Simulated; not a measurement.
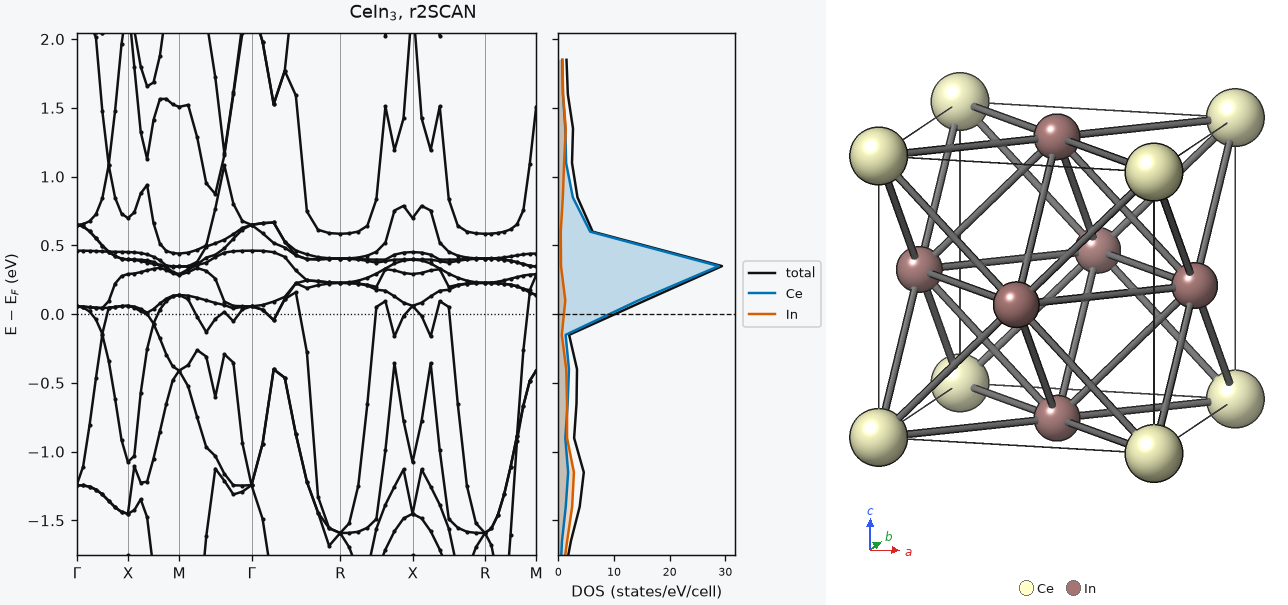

Band structure and density of states, beside the structure. Energies are counted from the Fermi level. The path runs straight from each named point to the next. The partial curves are projected on Löwdin-orthogonalised atomic shells.

System: CeIn$_{3}$, space group Pm-3m (No. 221), 4 atoms in the cell, a database entry, rescaled.

Method: DFT with r2SCAN, PAW plane waves, no spin polarisation, 5×5×5 k mesh, 500 eV cutoff.

Does this material conduct, going by its bands?

A metal: bands cross the Fermi level along this path.

On which lines of the path do bands cross the Fermi level?

Bands cross the Fermi level on every line of the path.

Where is the tallest peak in the window, and which states make it?

The tallest peak in the window is at 0.3 eV; by projected weight it is Ce almost alone.

The run has no spin polarisation, and a density of states this high at the Fermi level may favour a magnetic state.

Run time: the run behind this (4 atoms in its input) took 34 s of wall time on one thread (processor not recorded). The program was a development build.
